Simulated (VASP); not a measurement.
# Where the states of SnAs lie

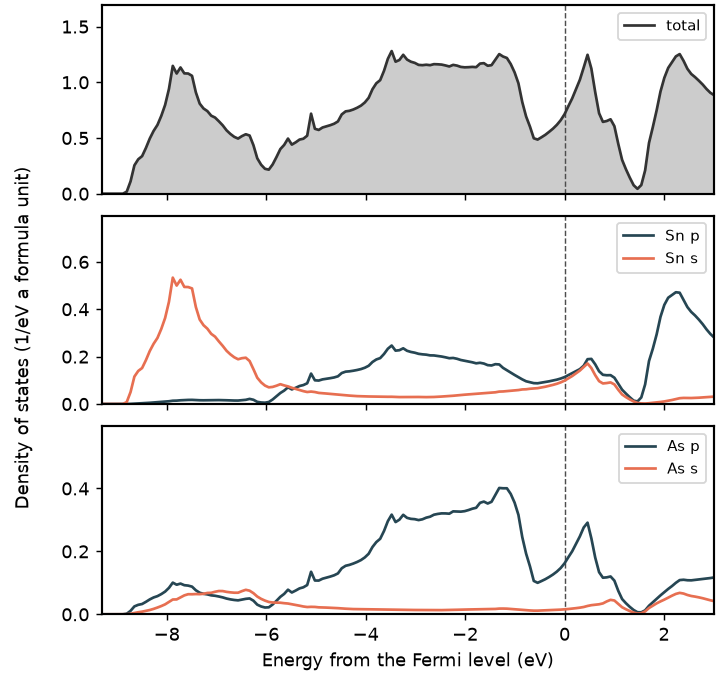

SnAs (space group Fm3̄m, No. 225); a = 5.734 Å. An r²SCAN+rVV10 calculation by VASP (12 × 12 × 12 k-points). The cell was relaxed with r²SCAN+rVV10. Zero is the Fermi level.

The density of states at the Fermi level is 0.72 per eV and formula unit. From about −8.8 eV up to zero the filled states follow one another without a break and hold 7 electrons a formula unit. The run's other 12 electrons a formula unit lie deeper. What lies between the atoms' spheres is in the total alone. The run leaves out spin–orbit coupling, which for Sn splits and shifts bands noticeably.

Cost of the run (VASP, SCF and DOS, r2SCAN+rVV10, SnAs, 2 atoms, k-mesh 12×12×12, cutoff 400 eV): 3.9 min of wall time on 2 MPI ranks of AMD EPYC 7R43 (Zen 3), shared host.
